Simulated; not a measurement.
**NMR shift of metallic ZrRu from a Zeeman field**

Wanted: spin susceptibility and spin part of the Knight shift of ZrRu, from the response to a Zeeman field.

Method: DFT, PBE, plane-wave PAW, default files (PAW set soft_2), collinear spin, scalar-relativistic.

## Step 1: The starting structure

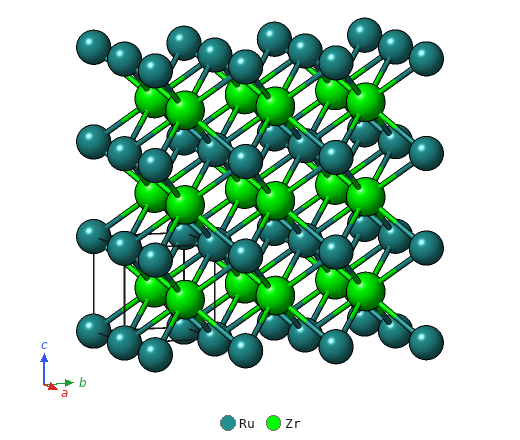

The starting structure, seen slightly off an axis (ruthenium teal, zirconium green). 2×3×3 cells are drawn. Some periodic images of atoms are drawn too.

The cell is an entry of the Crystallography Open Database; it need not be the form that is stable at ambient conditions.

## Step 2: The crystal in a Zeeman field

A field acting on the spins alone polarises the electrons at the Fermi level, and through exchange the cores. The spin density that this leaves at a nucleus gives the contact field (2μ₀/3) μB ρ_s, and its ratio to B is the isotropic contact shift K; the spin-dipolar anisotropy is not included. The field, 200 T, is far above laboratory fields so that the moment stands clear of numerical noise; it splits the spins by 23 meV, against a smearing of 100 meV. The net moment comes from states near the Fermi level, so the mesh must be dense.

Contents of input.yaml:

```yaml
crystal:
  lattice:
    - [3.253, 0.0, 0.0]
    - [0.0, 3.253, 0.0]
    - [0.0, 0.0, 3.253]
  atoms:
    - { symbol: Ru, position: [0.0, 0.0, 0.0] }
    - { symbol: Zr, position: [0.5, 0.5, 0.5] }
kpoints:
  mp_grid: { grid: [17, 17, 17] }
scf:
  lower_state_search: "off"
  occupations: { method: fermi_dirac, width: 0.1 }
  convergence: { dr2_threshold: 1.0e-10 }
hamiltonian:
  xc: pbe
output:
  efg:
    contact_densities: true
    quadrupole_moments_barn: { Ru: 0.079, Zr: -0.176 }
  forces: false
  dos: { de: 0.02 }
  write_density: true
  write_potential: true
  elf: true
  volumetric_format: npy
magnetization:
  spin_polarized: true
  magnetic_field: 200
```

The run is started by

```
$ dft run input.yaml --threads 4 --pin off --max-ram 8192MiB --backend cpu --events-out ev --progress --plain --runs-dir out
```

Numbers of over 12 decimals in the logs are rounded to 6 here.

Log:

```text
[a pick of lines, long numbers rounded; other set-up, energy and force rows are left out]
Functional definition: PBE
Basis set: ecut = 420 eV, 691 PW (Γ)
Symmetry: 48 space group operations
k-points: 165 of 4913
SCF iter   1: F=—  HF=-10068.762641 eV  |F-HF|=—  |Δ(HF+E_count)|=         —  Δρ=1.32e-1 (↑1.32e-1 ↓1.32e-1)  dr2=4.25e1  dr2_m=2.43e-5  M=0.013 μB ∫|m|=0.013 μB  β_m=1.00  ethr=3.10e-3  ⟨swp⟩=5.0  Hψ=28408  notcnv=0
preconditioner: auto → none  [metal: Δε(μ)=0.021 eV  Ē_g=6.848 eV  σ=0.100 eV  W_gap=0.05  n_scr=6 (ndim 8)  ℏωp=21.9 eV  f_vac=0.000  D(μ)=1.12/eV (n_scr^D=6)  sad-step TF]
SCF iter   2: F=—  HF=-10061.195536 eV  |F-HF|=—  |Δ(HF+E_count)|=    7.57e0  Δρ=7.04e-2 (↑4.62e-2 ↓7.04e-2)  dr2=8.53e-1  dr2_m=9.91e-1  M=2.584 μB ∫|m|=2.584 μB  ethr=3.10e-3  ⟨swp⟩=3.0  Hψ=17298  notcnv=0  defer=26
SCF iter   3: F=—  HF=-10063.357593 eV  |F-HF|=—  |Δ(HF+E_count)|=         —  Δρ=6.32e-2 (↑6.32e-2 ↓4.15e-2)  dr2=5.94e-1  dr2_m=7.22e-1  M=0.286 μB ∫|m|=0.309 μB  β_m=0.30  ethr=3.05e-3  ⟨swp⟩=1.1  Hψ=8189  notcnv=0  defer=24
SCF iter   4: F=—  HF=-10063.603916 eV  |F-HF|=—  |Δ(HF+E_count)|=   2.46e-1  Δρ=4.46e-2 (↑3.22e-2 ↓4.46e-2)  dr2=6.45e-1  dr2_m=3.66e-1  M=0.241 μB ∫|m|=0.256 μB  β_m=0.30  ethr=2.12e-3  ⟨swp⟩=2.1  Hψ=10710  notcnv=0  defer=31
SCF iter   5: F=—  HF=-10063.673097 eV  |F-HF|=—  |Δ(HF+E_count)|=   6.92e-2  Δρ=3.34e-2 (↑3.34e-2 ↓2.39e-2)  dr2=1.32e-1  dr2_m=2.16e-1  M=0.155 μB ∫|m|=0.186 μB  β_m=0.30  ethr=2.12e-3  ⟨swp⟩=2.0  Hψ=11358  notcnv=0  defer=90
SCF iter   6: F=—  HF=-10063.753994 eV  |F-HF|=—  |Δ(HF+E_count)|=   8.09e-2  Δρ=2.03e-2 (↑1.80e-2 ↓2.03e-2)  dr2=7.74e-3  dr2_m=1.12e-1  M=0.126 μB ∫|m|=0.159 μB  β_m=0.30  ethr=4.70e-4  ⟨swp⟩=2.0  Hψ=10896  notcnv=0  defer=96
SCF iter   7: F=—  HF=-10063.790847 eV  |F-HF|=—  |Δ(HF+E_count)|=   3.69e-2  Δρ=1.48e-2 (↑1.48e-2 ↓1.36e-2)  dr2=1.30e-3  dr2_m=6.33e-2  M=0.094 μB ∫|m|=0.130 μB  β_m=0.30  ethr=2.76e-5  ⟨swp⟩=2.0  Hψ=10805  notcnv=0  defer=96
SCF iter   8: F=—  HF=-10063.809837 eV  |F-HF|=—  |Δ(HF+E_count)|=   1.90e-2  Δρ=1.11e-2 (↑1.01e-2 ↓1.11e-2)  dr2=2.22e-3  dr2_m=3.52e-2  M=0.074 μB ∫|m|=0.111 μB  β_m=0.65  ethr=4.64e-6  ⟨swp⟩=2.0  Hψ=10133  notcnv=0  defer=96
SCF iter   9: F=—  HF=-10063.897926 eV  |F-HF|=—  |Δ(HF+E_count)|=   8.81e-2  Δρ=1.73e-2 (↑1.73e-2 ↓1.30e-2)  dr2=5.74e-1  dr2_m=2.27e-3  M=0.018 μB ∫|m|=0.053 μB  β_m=0.29  ethr=4.64e-6  ⟨swp⟩=3.0  Hψ=15494  notcnv=0  defer=96  recentre
SCF iter  10: F=—  HF=-10063.833737 eV  |F-HF|=—  |Δ(HF+E_count)|=         —  Δρ=2.09e-4 (↑2.02e-4 ↓2.09e-4)  dr2=1.21e-5  dr2_m=7.65e-6  M=0.007 μB ∫|m|=0.007 μB  β_m=0.40  ethr=4.64e-6  ⟨swp⟩=4.9  Hψ=25126  notcnv=0  defer=60
SCF iter  11: F=—  HF=-10063.833744 eV  |F-HF|=—  |Δ(HF+E_count)|=   6.97e-6  Δρ=2.09e-4 (↑1.04e-4 ↓2.09e-4)  dr2=2.50e-5  dr2_m=3.45e-6  M=0.007 μB ∫|m|=0.007 μB  β_m=0.40  ethr=4.32e-8  ⟨swp⟩=2.2  Hψ=13662  notcnv=0  defer=60
SCF iter  12: F=—  HF=-10063.833747 eV  |F-HF|=—  |Δ(HF+E_count)|=   2.92e-6  Δρ=1.81e-4 (↑1.81e-4 ↓1.13e-4)  dr2=3.51e-5  dr2_m=2.13e-6  M=0.008 μB ∫|m|=0.008 μB  β_m=0.15  ethr=4.32e-8  ⟨swp⟩=2.0  Hψ=8884  notcnv=0  defer=60
SCF iter  13: F=—  HF=-10063.833744 eV  |F-HF|=—  |Δ(HF+E_count)|=   3.33e-6  Δρ=7.88e-5 (↑6.41e-5 ↓7.88e-5)  dr2=3.94e-7  dr2_m=1.19e-6  M=0.008 μB ∫|m|=0.008 μB  β_m=0.39  ethr=4.32e-8  ⟨swp⟩=2.0  Hψ=8027  notcnv=0  defer=60
SCF iter  14: F=—  HF=-10063.833745 eV  |F-HF|=—  |Δ(HF+E_count)|=   1.32e-6  Δρ=1.44e-5 (↑1.44e-5 ↓4.09e-6)  dr2=5.67e-8  dr2_m=1.76e-8  M=0.008 μB ∫|m|=0.008 μB  β_m=0.65  ethr=1.41e-9  ⟨swp⟩=2.0  Hψ=11387  notcnv=0  defer=60
SCF iter  15: F=—  HF=-10063.833745 eV  |F-HF|=—  |Δ(HF+E_count)|=   1.62e-8  Δρ=4.96e-6 (↑4.48e-6 ↓4.96e-6)  dr2=4.46e-9  dr2_m=5.91e-9  M=0.008 μB ∫|m|=0.008 μB  β_m=0.82  ethr=2.03e-10  ⟨swp⟩=2.0  Hψ=9678  notcnv=0  defer=60
SCF iter  16: F=—  HF=-10063.833745 eV  |F-HF|=—  |Δ(HF+E_count)|=   7.89e-9  Δρ=1.57e-6 (↑9.87e-7 ↓1.57e-6)  dr2=2.43e-10  dr2_m=4.95e-10  M=0.008 μB ∫|m|=0.008 μB  β_m=0.91  ethr=1.59e-11  ⟨swp⟩=2.0  Hψ=11180  notcnv=0  defer=60
SCF iter  17: F=-10063.833745 eV  HF=-10063.833745 eV  |F-HF|=2.00e-11  |Δ(HF+E_count)|=  8.29e-10  Δρ=2.44e-7 (↑1.91e-7 ↓2.44e-7)  dr2=3.86e-12  dr2_m=1.38e-11  M=0.008 μB ∫|m|=0.008 μB  β_m=0.96  ethr=1.00e-12  ⟨swp⟩=3.8  Hψ=18396  notcnv=0
SCF iter  18: F=-10063.833745 eV  HF=-10063.833745 eV  |F-HF|=7.28e-12  |Δ(HF+E_count)|=  4.00e-11  Δρ=7.60e-8 (↑7.60e-8 ↓3.26e-8)  dr2=6.07e-12  dr2_m=3.54e-13  M=0.008 μB ∫|m|=0.008 μB  β_m=0.97  ethr=1.00e-12  ⟨swp⟩=1.0  Hψ=15486  notcnv=0
SCF iter  19: F=-10063.833745 eV  HF=-10063.833745 eV  |F-HF|=1.82e-12  |Δ(HF+E_count)|=  3.64e-12  Δρ=6.52e-9 (↑5.89e-9 ↓6.52e-9)  dr2=4.53e-14  dr2_m=5.00e-15  M=0.008 μB ∫|m|=0.008 μB  ethr=1.00e-12  ⟨swp⟩=1.0  Hψ=15107  notcnv=0
SCF converged after 19 iterations
Magnetization: 0.0082 μB (14.0041 up, 13.9959 down)
Absolute magnetization: 0.0082 μB (∫|ρ↑−ρ↓|, with the PAW one-centre terms)
Per-site moments (μB) at R_I (Å): [(0.00434387, 1.162087), (0.00181665, 1.162087)]
Free energy (F): -10063.833745 eV
Fermi energy:    18.914801 eV
--- PAW observables at the nuclei: V_zz in 10²¹ V/m², potentials from the cell's mean, atoms counted from 1 ---
  atom   1  Ru V_zz =    +0.000000   η = 0.0000   by run symmetry: forbidden   C_q = +0.0000 MHz
            electrostatic potential = -6801.025873 V   contact ρ = 719493.165564 e/Å³   contact ρ_s (e/Å³): all electrons +0.014993, valence +0.035678
  atom   2  Zr V_zz =    +0.000000   η = 0.0000   by run symmetry: forbidden   C_q = -0.0000 MHz
            electrostatic potential = -5933.575337 V   contact ρ = 490539.418149 e/Å³   contact ρ_s (e/Å³): all electrons +0.001955, valence +0.003545
--- Band table (eV; the first three rows and the last of 330) ---
  k-point 0 ↑: bands = ["-53.6514", "-29.9650", "-23.6414", "-23.6414", "-23.6414", "-7.8025", "-7.8025", "-7.8025", "12.1677", "14.0892", "14.0892", "17.2790", "17.2790", "17.2790", "20.6864", "20.6864", "23.7401", "23.7401", "23.7401", "27.3884", "27.3884"]
  k-point 1 ↑: bands = ["-53.6513", "-29.9641", "-23.6435", "-23.6411", "-23.6411", "-7.8205", "-7.8019", "-7.8019", "12.2408", "14.1233", "14.1469", "17.2717", "17.2717", "17.2987", "20.6048", "20.7162", "23.4814", "23.4814", "23.6944", "27.1782", "27.7204"]
  k-point 2 ↑: bands = ["-53.6508", "-29.9612", "-23.6492", "-23.6402", "-23.6402", "-7.8717", "-7.8003", "-7.8003", "12.4555", "14.2249", "14.3139", "17.2523", "17.2523", "17.3562", "20.3702", "20.7988", "22.8932", "22.8932", "23.5632", "26.6281", "28.5278"]
  k-point 164 ↓: bands = ["-53.6107", "-29.8216", "-23.6776", "-23.6774", "-23.6774", "-8.1735", "-8.1735", "-8.1723", "16.1241", "16.2134", "16.2134", "17.0157", "17.0157", "17.0631", "19.0765", "19.0765", "24.0715", "24.0715", "25.6067", "28.4940", "28.8769"]
```

The job ended after 2.6 s (4 threads of AMD EPYC 9B45 (Zen 5), shared host; peak memory 0.57 GiB).

The moment is 0.00825 μB a cell, a spin susceptibility of 11.5 × 10⁻⁶ emu per mole of atoms. With 7.769 T for 1 e/Å³:

```tsv
site	nucleus	contact shift (ppm)	from valence states	rest (mostly cores)
Ru	99Ru	582	1390	-804
Zr	91Zr	76	138	-62
```

The split depends on the files: semicore shells that they treat as valence count in the first part.

## Step 3: Is the response linear?

The shift is a ratio that holds only while the moment grows in step with the field, so the field is doubled.

input.yaml: that of step 2 with these lines changed.

```diff
@@ -21,9 +21,4 @@
   forces: false
-  dos: { de: 0.02 }
-  write_density: true
-  write_potential: true
-  elf: true
-  volumetric_format: npy
 magnetization:
   spin_polarized: true
-  magnetic_field: 200
+  magnetic_field: 400
```

Log:

```text
[a pick of lines, long numbers rounded; other set-up, energy and force rows are left out]
[...]
Basis set: ecut = 420 eV, 691 PW (Γ)
Symmetry: 48 space group operations
k-points: 165 of 4913
[...]
SCF converged after 19 iterations
Magnetization: 0.0165 μB (14.0083 up, 13.9917 down)
Absolute magnetization: 0.0165 μB (∫|ρ↑−ρ↓|, with the PAW one-centre terms)
Per-site moments (μB) at R_I (Å): [(0.00869549, 1.162087), (0.00363796, 1.162087)]
Free energy (F): -10063.833889 eV
Fermi energy:    18.914542 eV
[...]
atom   1  Ru V_zz =    -0.000000   η = 0.0000   by run symmetry: forbidden   C_q = -0.0000 MHz
[...]
atom   2  Zr V_zz =    +0.000000   η = 0.0000   by run symmetry: forbidden   C_q = -0.0000 MHz
[...]
```

Elapsed: 2.4 s, on 4 threads; peak memory 0.57 GiB; 8.5 s of CPU time.

The moment goes from 0.00825 to 0.0165 μB, a factor of 2.00, and the shift of Ru from 582 to 583 ppm. The response is linear on all sites, to 3 % of the larger of shift and valence part or 3 ppm; the largest move is +0 ppm, on Ru.

## Step 4: How settled the numbers are

Each row names what differs in the settings from the first run, the PAW files staying the same unless named (PBE, default files (PAW set soft_2), mesh 17×17×17, fermi dirac smearing of 0.1 eV, cutoff 420 eV, 200 T). Shifts in ppm; times on 4 threads of AMD EPYC 9B45 (Zen 5), shared host.

```tsv
run	time	χ_s (10⁻⁶ emu/mol)	Ru	Zr
first run	2.6 s	11.5	582	76
mesh 9×9×9	1.1 s	9.85	742	146
mesh 21×21×21	3.6 s	12.1	591	99
fermi dirac 0.025 eV	2.5 s	7.43	1140	359
mesh 6×6×6	0.94 s	25.3	-1000	200
fermi dirac 0.15 eV	2.6 s	13.3	803	109
```

## Step 5: Summary of results

- 99Ru contact shift: 582 ppm
- 91Zr contact shift: 76 ppm
- spin susceptibility: 11.5 × 10⁻⁶ emu per mole of atoms

In words: The spin part of the Knight shift is 582 ppm on Ru and 76 ppm on Zr in the first run. For its size, with shifts under 60 ppm counted as 60, Zr moves most with the settings. Widening the smearing to 0.15 eV changes the shift of Zr by +43 %. The finer mesh 21×21×21 changes the shift of Zr by +30 %; at least one site moves by over 5 %, so the first run is not converged in the mesh. Narrowing the smearing to 0.025 eV on the same mesh changes the shift of Zr by +372 %; a narrower smearing also needs a finer mesh, so this mixes a real change with noise. Over the rows of this table on the first cell the shift spans -1000 to 1140 ppm on Ru and 76 to 359 ppm on Zr. On Ru the runs differ even in sign. On Ru the cores give a negative part that offsets part of the valence part, as is usual where d states carry the induced moment. On Zr the cores give a negative part that offsets part of the valence part, as is usual where d states carry the induced moment. 1 further run of this session (failed, refused or on trial settings) is not shown. The orbital shift is left out; on d- and f-block metals such as Ru and Zr it can be large.

[Logs are printed without paths, hosts, clocks, repeated set-up lines and the standing remarks that a program may print on its own settings, such as how far it seeks lower states.]

[Hosts, paths, dates, database ids (printed as entryN), source tags and the programs' standing remarks are cut or masked in the printed files.]
